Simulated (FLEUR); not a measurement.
# A series of single points on ZrC

System: ZrC (2 atoms in the cell).
Method: Kohn-Sham DFT of a periodic cell, PBEsol, all-electron, no spin polarisation (FLEUR MaX-R8.1 (later development tree)).

The 7 runs differ only in the geometry, by an even scaling of the cell at fixed fractional positions. The structure derives from an entry of the Crystallography Open Database.

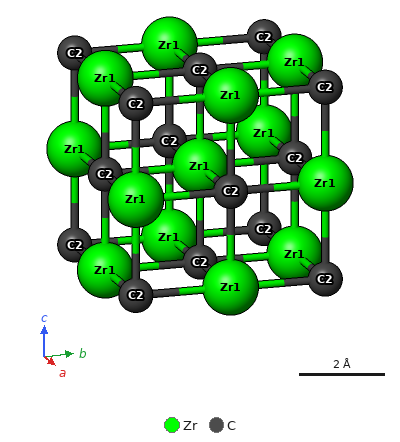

Figure 1. The structure of run 4 (ball-and-stick view of the cell 4 times as large as that of the calculation, set on its symmetry axes, seen slightly off an axis; atoms are numbered from 1 in the order of the input). An atom can appear more than once, as a periodic image.

**Input of run 4**
```
<?xml version="1.0" encoding="UTF-8" standalone="no"?>
<fleurInput fleurInputVersion="0.39">
   <comment>
      ZrC                                                                                                 
   </comment>
   <calculationSetup>
      <cutoffs Kmax="4.56" Gmax="14.1" GmaxXC="14.1" numbands="0"/>
      <scfLoop itmax="60" minDistance="0.00001" maxIterBroyd="15" imix="Anderson" alpha="0.05" precondParam="0.0" spinf="2.0" sdNocoIR="T"/>
      <coreElectrons ctail="T" frcor="F" kcrel="0" coretail_lmax="0"/>
      <xcFunctional name="PBEs" relativisticCorrections="F"/>
      <magnetism jspins="1"/>
      <soc l_soc="F" theta="0.0" phi="0.0" spav="F"/>
      <expertModes spex="0" secvar="F"/>
      <geometryOptimization l_f="T" forcealpha="1.0" forcemix="BFGS" epsdisp="0.0005" epsforce="0.0002"/>
      <ldaU l_linMix="F" mixParam="0.05" spinf="1.0"/>
   </calculationSetup>
   <cell>
      <bzIntegration valenceElectrons="16.0" mode="hist" fermiSmearingEnergy="0.00183747">
         <kPointListSelection listName="default-1"/>
         <!-- k-points included here -->
         <xi:include xmlns:xi="http://www.w3.org/2001/XInclude" href="kpts.xml"> </xi:include>
      </bzIntegration>
      <!-- symmetry operations included here -->
      <xi:include xmlns:xi="http://www.w3.org/2001/XInclude" href="sym.xml"> </xi:include>
      <bulkLattice scale="1.0">
         <bravaisMatrix>
            <row-1>    0.0000000000000000     4.4692022846790005     4.4692022846790005</row-1>
            <row-2>    4.4692022846790005     0.0000000000000000     4.4692022846790005</row-2>
            <row-3>    4.4692022846790005     4.4692022846790005     0.0000000000000000</row-3>
         </bravaisMatrix>
      </bulkLattice>
   </cell>
   <atomSpecies>
      <species name="Zirconium (Zr)" element="Zr" atomicNumber="40">
         <mtSphere radius="2.43" gridPoints="829" logIncrement="0.015"/>
         <atomicCutoffs lmax="10" lnonsphr="10"/>
         <electronConfig flipSpins="F">
            <coreConfig>(1s1/2) (2s1/2) (2p1/2) (2p3/2) (3s1/2) (3p1/2) (3p3/2) (3d3/2) (3d5/2)</coreConfig>
            <valenceConfig>(4s1/2) (4p1/2) (4p3/2) (5s1/2) (4d3/2) (4d5/2)</valenceConfig>
            <stateOccupation state="(4d3/2)" spinUp="0.400000" spinDown="0.400000"/>
            <stateOccupation state="(4d5/2)" spinUp="0.600000" spinDown="0.600000"/>
         </electronConfig>
         <energyParameters s="5" p="5" d="4" f="4"/>
         <lo type="SCLO" l="0" n="4" eDeriv="0"/>
         <lo type="SCLO" l="1" n="4" eDeriv="0"/>
         <lo type="SCLO" l="1" n="4" eDeriv="1"/>
         <lo type="SCLO" l="2" n="4" eDeriv="2"/>
         <lo type="SCLO" l="3" n="4" eDeriv="2"/>
      </species>
      <species name="Carbon (C)" element="C" atomicNumber="6">
         <mtSphere radius="1.58" gridPoints="539" logIncrement="0.019"/>
         <atomicCutoffs lmax="8" lnonsphr="8"/>
         <electronConfig flipSpins="F">
            <coreConfig>(1s1/2)</coreConfig>
            <valenceConfig>(2s1/2) (2p1/2) (2p3/2)</valenceConfig>
            <stateOccupation state="(2p1/2)" spinUp="0.333333" spinDown="0.333333"/>
            <stateOccupation state="(2p3/2)" spinUp="0.666667" spinDown="0.666667"/>
         </electronConfig>
         <energyParameters s="2" p="2" d="3" f="4"/>
         <lo type="SCLO" l="0" n="2" eDeriv="2"/>
         <lo type="SCLO" l="1" n="2" eDeriv="2"/>
         <lo type="SCLO" l="2" n="3" eDeriv="2"/>
      </species>
   </atomSpecies>
   <atomGroups>
      <atomGroup species="Zirconium (Zr)">
         <relPos label="                   1">1.000/2.000 1.000/2.000 1.000/2.000</relPos>
         <force calculate="T" relaxXYZ="TTT"/>
      </atomGroup>
      <atomGroup species="Carbon (C)">
         <relPos label="                   2">.0000000000 .0000000000 .0000000000</relPos>
         <force calculate="T" relaxXYZ="TTT"/>
      </atomGroup>
   </atomGroups>
   <output dos="F" band="F" slice="F">
      <checks vchk="F" cdinf="F"/>
      <bandDOS minEnergy="-.5*Htr" maxEnergy="0.5*Htr" sigma="0.015" storeEVData="T"/>
      <vacuumDOS vacdos="F" integ="F" star="F" nstars="0" locx1="0.0" locy1="0.0" locx2="0.0" locy2="0.0" nstm="0" tworkf="0.0"/>
      <unfoldingBand unfoldBand="F" supercellX="1" supercellY="1" supercellZ="1"/>
      <plotting iplot="0" polar="F">
         <plot TwoD="T" vec1="  1.0  0.0  0.0" vec2="  0.0  1.0  0.0" vec3="  0.0  0.0  1.0" zero="  0.0  0.0  0.0" file="plot"/>
      </plotting>
      <chargeDensitySlicing numkpt="0" minEigenval="0.0" maxEigenval="0.0" nnne="0" pallst="F"/>
      <specialOutput eonly="F"/>
      <moessbauerParams electricFieldGradient="T" isomerShift="T" coreHyperfine="T" valenceHyperfine="T"/>
      <magneticCircularDichroism mcd="F" energyLo="-10.0" energyUp="0.0"/>
   </output>
  <!-- We include the file relax.xml here to enable relaxations (see documentation) -->
  <xi:include xmlns:xi="http://www.w3.org/2001/XInclude" href="relax.xml"> <xi:fallback/> </xi:include>
</fleurInput>
```

Command:
```bash
inpgen -f crystal.txt -profile fastHighL; fleur_MPI
```

Run 6 has the same physical settings and fractional positions; its lattice vectors (Å) are:
```
   0.000000    2.396122    2.396122
   2.396122    0.000000    2.396122
   2.396122    2.396122    0.000000
```

**Results, with one run withheld**

```csv
run,volume per atom (Å³),"free energy per atom, from the lowest run given (meV)"
1,12.434,5.10
2,12.699,0.00
3,12.963,3.18
4,13.228,13.68
5,13.493,30.83
6,13.757,?
7,14.022,82.48
```

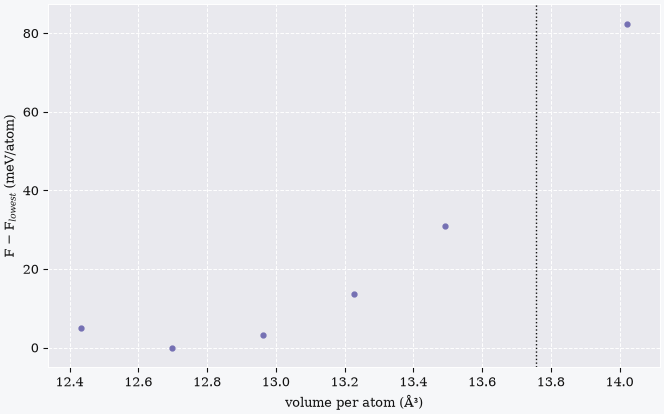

Figure 2. Free energy per atom of the runs given; the dotted line marks run 6.

Estimate the energy of run 6 from the others.

A cubic polynomial in V^(−2/3) (the Birch–Murnaghan form), fitted to the 6 runs given, misses them by at most 0.03 meV per atom. With x = V^(−2/3) − 0.17974 Å⁻², it reads F = 8.6683 − 4657.6 x + 6.2456e+05 x² + 98571 x³ (meV per atom). At run 6 it gives 53.92 meV per atom, and the run itself gives 53.94. The fit has its minimum at 12.725 Å³ per atom, where V d²F/dV² gives 236 GPa: the bulk modulus at this level, since symmetry fixes the shape and the positions.

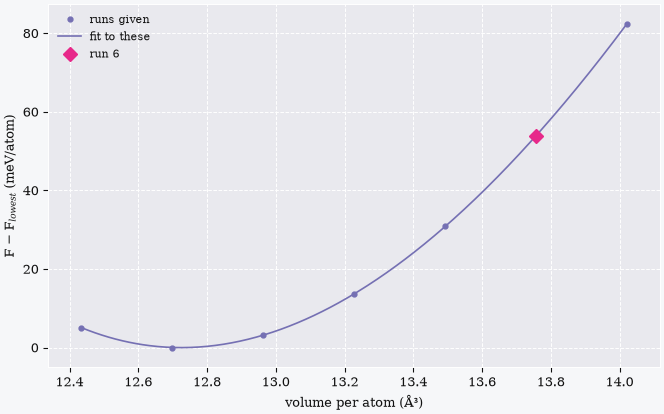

Figure 3. The fit and the withheld run.

**End of the output (run 6)**
```
[...]

 Iteration:     7   Distance:       0.10812297 me/bohr^3
Nuclear radius smaller than smallest radial mesh point for atom type 2 -- skipping its core isomer shift
Nuclear radius smaller than smallest radial mesh point for atom type 2 -- skipping its isomer shift

 Iteration:     8   Distance:       0.09228296 me/bohr^3
Nuclear radius smaller than smallest radial mesh point for atom type 2 -- skipping its core isomer shift
Nuclear radius smaller than smallest radial mesh point for atom type 2 -- skipping its isomer shift

 Iteration:     9   Distance:       0.02276847 me/bohr^3
Nuclear radius smaller than smallest radial mesh point for atom type 2 -- skipping its core isomer shift
Nuclear radius smaller than smallest radial mesh point for atom type 2 -- skipping its isomer shift

 Iteration:    10   Distance:       0.00211165 me/bohr^3
Nuclear radius smaller than smallest radial mesh point for atom type 2 -- skipping its core isomer shift
Nuclear radius smaller than smallest radial mesh point for atom type 2 -- skipping its isomer shift

 Iteration:    11   Distance:       0.00235957 me/bohr^3
Nuclear radius smaller than smallest radial mesh point for atom type 2 -- skipping its core isomer shift
Nuclear radius smaller than smallest radial mesh point for atom type 2 -- skipping its isomer shift

 Iteration:    12   Distance:       0.00010524 me/bohr^3
Nuclear radius smaller than smallest radial mesh point for atom type 2 -- skipping its core isomer shift
Nuclear radius smaller than smallest radial mesh point for atom type 2 -- skipping its isomer shift

 Iteration:    13   Distance:       0.00017624 me/bohr^3
Nuclear radius smaller than smallest radial mesh point for atom type 2 -- skipping its core isomer shift
Nuclear radius smaller than smallest radial mesh point for atom type 2 -- skipping its isomer shift

 Iteration:    14   Distance:       0.00000564 me/bohr^3

 ********************************************************************
 Run finished successfully
 Stop message:
   all done
 ********************************************************************
```

Wall times with 2 atoms in the input: PBEsol equation of state (6 runs), 26 to 32 s each; PBEsol single point, 48 s. They ran on one thread of Arm Neoverse V2. Each time covers all that its run computed. The hosts were shared, so the times are rough.
